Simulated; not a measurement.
# C3H4Si: a spread of methods and bases

Aim: run C3H4Si under a spread of inputs, and see what each costs and gives.

Computed with an electronic-structure code, Gaussian basis. Level: the settings change from run to run.

### Step 1. The geometry

The geometry comes from an earlier relaxation with PBE0-D4 in a triple-zeta def2 set; it is a stationary point, not always the lowest conformer.

8 atoms, charge 0, spin multiplicity 1.

Atoms are counted from 1 here; the program's logs count them from 0.

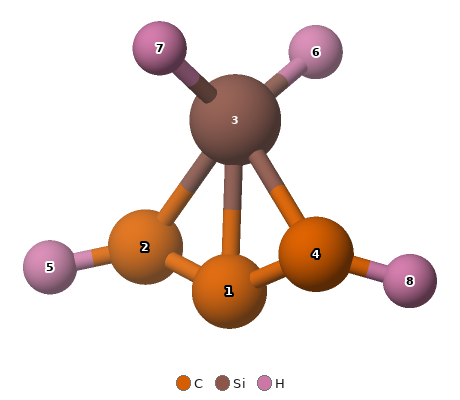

The geometry (carbon orange, silicon brown, hydrogen pink); atoms are numbered from 1 in the order of the file.

### Step 2. PBEsol/6-31G*

Set apart from the defaults: D3(BJ) with three-body dispersion, high accuracy.

File in.yaml:

```yaml
crystal:
  periodic: [false, false, false]
  atoms:
    - {symbol: C, position_ang: [-0.412635, 0.482079, 0.838278]}
    - {symbol: C, position_ang: [-0.383791, 1.312167, -0.192730]}
    - {symbol: Si, position_ang: [0.343222, -0.389977, -0.668453]}
    - {symbol: C, position_ang: [-0.084115, -0.760250, 1.156839]}
    - {symbol: H, position_ang: [0.032698, 2.308682, -0.232825]}
    - {symbol: H, position_ang: [-0.480303, -1.191066, -1.594362]}
    - {symbol: H, position_ang: [1.784139, -0.300813, -0.973502]}
    - {symbol: H, position_ang: [-0.707017, -1.517821, 1.610855]}
basis:
  gaussian: {orbitals: "6-31G*"}
hamiltonian: {xc: {name: PBEsol}, dispersion: d3bjatm}
accuracy: high
output: {forces: true}
```

Started as:

```sh
$ dft run in.yaml --threads 2 --pin off --events-out ev --progress --plain --max-ram 4352MiB
```

Output:

```text
Functional definition: PBEsol
  name "PBEsol"
  cite "Perdew et al., Phys. Rev. Lett. 100, 136406 (2008) doi:10.1103/PhysRevLett.100.136406"
  cite "Perdew, Burke & Ernzerhof, Phys. Rev. Lett. 77, 3865 (1996) doi:10.1103/PhysRevLett.77.3865"
  parent pbesol
  exchange = pbesol_x
  correlation = pbesol_c
1671 factors; integrals over basis functions are off by at most 3.8e-9 eV
mean field evaluation 1: about -11005.4970 eV, gradient 5.1e1 eV
mean field evaluation 2: about -10992.9715 eV, gradient 8.0e1 eV
mean field evaluation 4: about -11012.4570 eV, gradient 5.3e0 eV
mean field evaluation 8: about -11012.5344 eV, gradient 9.7e-2 eV
mean field evaluation 16: about -11012.5345 eV, gradient 1.7e-6 eV
mean field -11012.53446365 eV, -404.7031769752 hartree, gradient 5.0e-8 eV, S^2 0.000000; 0 other end points of the search recorded, 0 dependent functions left out
the calculation of the forces begins
reference -11012.53446664 eV, -404.7031770852 hartree; 18, 18 occupied and 54, 54 virtual orbitals, 1671 factors
Total energy: -11012.59980859 eV, -404.7055783575 hartree
Atom 0 at    -0.412635     0.482079     0.838278 Å, force    -0.283295     0.327467     0.564375 eV/Å
Atom 1 at    -0.383791     1.312167    -0.192730 Å, force    -0.271972     0.390866    -0.679764 eV/Å
Atom 2 at     0.343222    -0.389977    -0.668453 Å, force     0.003047    -0.003257    -0.006524 eV/Å
Atom 3 at    -0.084115    -0.760250     1.156839 Å, force     0.473065    -0.623105     0.280522 eV/Å
Atom 4 at     0.032698     2.308682    -0.232825 Å, force     0.221156     0.429299    -0.039676 eV/Å
Atom 5 at    -0.480303    -1.191066    -1.594362 Å, force    -0.187010    -0.206871    -0.197767 eV/Å
Atom 6 at     1.784139    -0.300813    -0.973502 Å, force     0.328517     0.043629    -0.084216 eV/Å
Atom 7 at    -0.707017    -1.517821     1.610855 Å, force    -0.283507    -0.358028     0.163049 eV/Å
Dipole moment:     0.073221    -0.084458    -0.145231 e Å
```

It took 2.4 s on 2 threads of AMD EPYC 9B14, shared host.

Largest force 0.831 eV/Å, dipole 0.88 D.

### Step 3. RPBE/ANO-RCC-VTZP

Options: D3(BJ) with three-body dispersion.

in.yaml: that of step 2 with these lines changed.

```diff
@@ -12,5 +12,4 @@
 basis:
-  gaussian: {orbitals: "6-31G*"}
-hamiltonian: {xc: {name: PBEsol}, dispersion: d3bjatm}
-accuracy: high
+  gaussian: {orbitals: ANO-RCC-VTZP}
+hamiltonian: {xc: {name: RPBE}, dispersion: d3bjatm}
 output: {forces: true}
```

Same command.

Output:

```text
Functional definition: RPBE
  name "RPBE"
  cite "Hammer, Hansen & Nørskov, Phys. Rev. B 59, 7413 (1999) doi:10.1103/PhysRevB.59.7413"
  cite "Perdew, Burke & Ernzerhof, Phys. Rev. Lett. 77, 3865 (1996) doi:10.1103/PhysRevLett.77.3865"
  parameter kappa = 0.804
  parameter beta = 0.06672455060314922
  exchange = rpbe_x(kappa = kappa, mu = beta*pi^2/3)
  correlation = pbe_c(beta = beta)
1194 factors; their error is unknown
mean field evaluation 1: about -11059.2289 eV, gradient 6.2e1 eV
mean field evaluation 2: about -11031.7281 eV, gradient 1.1e2 eV
mean field evaluation 4: about -11068.4998 eV, gradient 1.4e1 eV
mean field evaluation 8: about -11069.0173 eV, gradient 1.9e-1 eV
mean field evaluation 16: about -11068.9760 eV, gradient 4.9e-4 eV
mean field -11068.97602997 eV, -406.7773662801 hartree, gradient 2.2e-5 eV, S^2 0.000000; 0 other end points of the search recorded, 0 dependent functions left out
the calculation of the forces begins
reference -11068.97608525 eV, -406.7773683114 hartree; 18, 18 occupied and 162, 162 virtual orbitals, 1194 factors
Total energy: -11070.14543740 eV, -406.8203412104 hartree
Relativity: scalar
Atom 0 at    -0.412635     0.482079     0.838278 Å, force    -0.256436     0.296388     0.511065 eV/Å
Atom 1 at    -0.383791     1.312167    -0.192730 Å, force    -0.209087     0.542010    -0.561642 eV/Å
Atom 2 at     0.343222    -0.389977    -0.668453 Å, force     0.107564    -0.123714    -0.214750 eV/Å
Atom 3 at    -0.084115    -0.760250     1.156839 Å, force     0.300062    -0.647181     0.381854 eV/Å
Atom 4 at     0.032698     2.308682    -0.232825 Å, force     0.123793     0.162469    -0.036101 eV/Å
Atom 5 at    -0.480303    -1.191066    -1.594362 Å, force    -0.110972    -0.086327    -0.093870 eV/Å
Atom 6 at     1.784139    -0.300813    -0.973502 Å, force     0.166783     0.021874    -0.017259 eV/Å
Atom 7 at    -0.707017    -1.517821     1.610855 Å, force    -0.121707    -0.165518     0.030703 eV/Å
Dipole moment:     0.072947    -0.084191    -0.144724 e Å
```

Wall time 3.7 s (2 threads of AMD EPYC 9B14, shared host).

Largest force 0.809 eV/Å, dipole 0.88 D.

### Step 4. SVWN5/aug-pcseg-2

This run has unrestricted orbitals, atoms shaken by 0.03 Å, a point charge of 0.50 e beside it, the search for lower states set to light.

File in.yaml:

```yaml
crystal:
  periodic: [false, false, false]
  atoms:
    - {symbol: C, position_ang: [-0.433661, 0.439986, 0.813680]}
    - {symbol: C, position_ang: [-0.328619, 1.304309, -0.169055]}
    - {symbol: Si, position_ang: [0.355165, -0.435534, -0.672045]}
    - {symbol: C, position_ang: [-0.136942, -0.784496, 1.150704]}
    - {symbol: H, position_ang: [-0.008451, 2.329672, -0.205075]}
    - {symbol: H, position_ang: [-0.475202, -1.164290, -1.551518]}
    - {symbol: H, position_ang: [1.756528, -0.341823, -0.980255]}
    - {symbol: H, position_ang: [-0.682630, -1.530625, 1.595952]}
basis:
  gaussian: {orbitals: aug-pcseg-2, point_charges: [{charge: 0.50, position_ang: [5.126, -0.054, -0.914]}]}
magnetization: {spin_polarized: true, initial_magnetization: 0}
hamiltonian: {xc: {name: SVWN5}}
scf: {lower_state_search: light}
output: {forces: true}
```

The command is unchanged.

Output:

```text
Functional definition: SVWN5
  name "SVWN5"
  cite "Dirac, Proc. Camb. Phil. Soc. 26, 376 (1930) doi:10.1017/S0305004100016108"
  cite "Slater, Phys. Rev. 81, 385 (1951) doi:10.1103/PhysRev.81.385"
  cite "Vosko, Wilk & Nusair, Can. J. Phys. 58, 1200 (1980) doi:10.1139/p80-159"
  exchange = slater_x
  correlation = vwn5_c
1182 factors; their error is unknown
mean field evaluation 1: about -10976.5914 eV, gradient 5.2e1 eV
mean field evaluation 2: about -10911.0190 eV, gradient 1.0e2 eV
mean field evaluation 4: about -10989.2457 eV, gradient 1.5e1 eV
mean field evaluation 8: about -10990.4481 eV, gradient 6.2e-1 eV
mean field evaluation 16: about -10990.4085 eV, gradient 2.0e-4 eV
mean field -10990.40845272 eV, -403.8900610709 hartree, gradient 1.2e-5 eV, S^2 0.000000; 0 other end points of the search recorded, 0 dependent functions left out
the calculation of the forces begins
reference -10990.40851660 eV, -403.8900634185 hartree; 18, 18 occupied and 262, 262 virtual orbitals, 1182 factors
Total energy: -10990.40851660 eV, -403.8900634185 hartree
Atom 0 at    -0.433661     0.439986     0.813680 Å, force     0.077060     0.892766    -0.006388 eV/Å
Atom 1 at    -0.328619     1.304309    -0.169055 Å, force    -0.388035    -0.582387    -0.387593 eV/Å
Atom 2 at     0.355165    -0.435534    -0.672045 Å, force    -0.568734     1.159048     1.541795 eV/Å
Atom 3 at    -0.136942    -0.784496     1.150704 Å, force     1.804440     0.805162    -0.963077 eV/Å
Atom 4 at    -0.008451     2.329672    -0.205075 Å, force     0.297127     0.359161    -0.094434 eV/Å
Atom 5 at    -0.475202    -1.164290    -1.551518 Å, force    -0.791286    -0.765630    -0.974778 eV/Å
Atom 6 at     1.756528    -0.341823    -0.980255 Å, force     1.003745     0.026995    -0.106999 eV/Å
Atom 7 at    -0.682630    -1.530625     1.595952 Å, force    -1.421671    -1.895037     0.973656 eV/Å
Dipole moment:    -0.065052    -0.105623    -0.146123 e Å
```

It took 3.5 s on 2 threads of AMD EPYC 9B14, shared host; peak memory 0.44 GiB.

Largest force 2.561 eV/Å, dipole 0.92 D, ⟨S²⟩ 0.000.

### Step 5. PBE-QIDH/6-31++G**

Set apart from the defaults: density fitting with cc-pVTZ-jkfit, relativity set to none.

File in.yaml:

```yaml
crystal:
  periodic: [false, false, false]
  atoms:
    - {symbol: C, position_ang: [-0.412635, 0.482079, 0.838278]}
    - {symbol: C, position_ang: [-0.383791, 1.312167, -0.192730]}
    - {symbol: Si, position_ang: [0.343222, -0.389977, -0.668453]}
    - {symbol: C, position_ang: [-0.084115, -0.760250, 1.156839]}
    - {symbol: H, position_ang: [0.032698, 2.308682, -0.232825]}
    - {symbol: H, position_ang: [-0.480303, -1.191066, -1.594362]}
    - {symbol: H, position_ang: [1.784139, -0.300813, -0.973502]}
    - {symbol: H, position_ang: [-0.707017, -1.517821, 1.610855]}
basis:
  gaussian: {orbitals: "6-31++G**", fitting: {mean_field: cc-pVTZ-jkfit}}
hamiltonian: {xc: {name: PBE-QIDH}, pseudopotentials: {relativity: none}}
output: {forces: true}
```

The command is unchanged.

Output:

```text
Functional definition: PBE-QIDH
  name "PBE-QIDH"
  cite "Brémond, Sancho-García, Pérez-Jiménez & Adamo, J. Chem. Phys. 141, 031101 (2014) doi:10.1063/1.4890314"
  cite "Perdew, Burke & Ernzerhof, Phys. Rev. Lett. 77, 3865 (1996) doi:10.1103/PhysRevLett.77.3865"
  parameter a = 3^(-1/3)
  parameter c = 1/3
  exchange = (1 - a)*pbe_x + a*exact_x
  correlation = (1 - c)*pbe_c + c*(mp2_os + mp2_ss)
478 factors; integrals over basis functions are off by at most 1.7e-1 eV
mean field evaluation 1: about -11028.8395 eV, gradient 3.9e1 eV
mean field evaluation 2: about -11028.8390 eV, gradient 3.9e1 eV
mean field evaluation 4: about -11032.9808 eV, gradient 3.2e0 eV
mean field evaluation 8: about -11033.0242 eV, gradient 5.8e-2 eV
mean field evaluation 16: about -11033.0244 eV, gradient 1.1e-5 eV
mean field -11033.02442974 eV, -405.4561693403 hartree, gradient 4.5e-6 eV, S^2 0.000000; 0 other end points of the search recorded, 0 dependent functions left out
8 core orbitals not correlated: weight in the atoms' cores, before any rotation towards them, 1.000 or more for the frozen orbitals, at most 0.000 for the correlated occupied ones
reference -11033.02445384 eV, -405.4561702262 hartree; 10, 10 occupied and 86, 86 virtual orbitals, 478 factors
second order -15.58985465 eV of doubles, -0.00000000 eV of singles
the calculation of the forces begins
Total energy: -11038.22107206 eV, -405.6471424232 hartree
Atom 0 at    -0.412635     0.482079     0.838278 Å, force    -0.143445     0.166056     0.285863 eV/Å
Atom 1 at    -0.383791     1.312167    -0.192730 Å, force     0.056560     0.324980    -0.277115 eV/Å
Atom 2 at     0.343222    -0.389977    -0.668453 Å, force     0.133873    -0.154181    -0.267415 eV/Å
Atom 3 at    -0.084115    -0.760250     1.156839 Å, force     0.018603    -0.411398     0.129943 eV/Å
Atom 4 at     0.032698     2.308682    -0.232825 Å, force    -0.049103    -0.116171     0.022235 eV/Å
Atom 5 at    -0.480303    -1.191066    -1.594362 Å, force     0.107583     0.093741     0.122565 eV/Å
Atom 6 at     1.784139    -0.300813    -0.973502 Å, force    -0.185169    -0.004366     0.032340 eV/Å
Atom 7 at    -0.707017    -1.517821     1.610855 Å, force     0.061098     0.101339    -0.048416 eV/Å
Dipole moment:     0.091620    -0.105691    -0.181793 e Å
```

Run time: 2.9 s. Hardware: 2 threads of AMD EPYC 9B14, shared host.

Largest force 0.432 eV/Å, dipole 1.10 D.

### Step 6. B3LYP5/def2-TZVP

Set apart from the defaults: unrestricted orbitals, high accuracy.

in.yaml: that of step 5 with these lines changed.

```diff
@@ -12,4 +12,5 @@
 basis:
-  gaussian: {orbitals: "6-31++G**", fitting: {mean_field: cc-pVTZ-jkfit}}
-hamiltonian: {xc: {name: PBE-QIDH}, pseudopotentials: {relativity: none}}
-output: {forces: true}
+  gaussian: {orbitals: def2-TZVP}
+magnetization: {spin_polarized: true, initial_magnetization: 0}
+hamiltonian: {xc: {name: B3LYP5}}
+accuracy: high
```

The command is unchanged.

Output:

```text
Functional definition: B3LYP5
  name "B3LYP5"
  cite "Stephens, Devlin, Chabalowski & Frisch, J. Phys. Chem. 98, 11623 (1994) doi:10.1021/j100096a001"
  cite "Becke, Phys. Rev. A 38, 3098 (1988) doi:10.1103/PhysRevA.38.3098"
  cite "Lee, Yang & Parr, Phys. Rev. B 37, 785 (1988) doi:10.1103/PhysRevB.37.785"
  cite "Vosko, Wilk & Nusair, Can. J. Phys. 58, 1200 (1980) doi:10.1139/p80-159"
  parameter a0 = 0.2
  parameter ax = 0.72
  parameter ac = 0.81
  exchange = (1 - a0 - ax)*slater_x + ax*b88_x + a0*exact_x
  correlation = (1 - ac)*vwn5_c + ac*lyp_c
2765 factors; integrals over basis functions are off by at most 3.7e-9 eV
mean field evaluation 1: about -11039.6026 eV, gradient 4.1e1 eV
mean field evaluation 2: about -11031.3634 eV, gradient 5.4e1 eV
mean field evaluation 4: about -11047.8076 eV, gradient 5.5e0 eV
mean field evaluation 8: about -11048.1131 eV, gradient 1.3e-1 eV
mean field evaluation 16: about -11048.1132 eV, gradient 8.5e-5 eV
mean field -11048.11322793 eV, -406.0106724465 hartree, gradient 4.5e-8 eV, S^2 0.000000; 0 other end points of the search recorded, 0 dependent functions left out
reference -11048.11326834 eV, -406.0106739314 hartree; 18, 18 occupied and 136, 136 virtual orbitals, 2765 factors
Total energy: -11048.11326834 eV, -406.0106739314 hartree
```

Run time: 9 s. Hardware: 2 threads of AMD EPYC 9B14, shared host; peak memory 0.82 GiB.

⟨S²⟩ 0.000.

(Continued in part 2 of 2.)
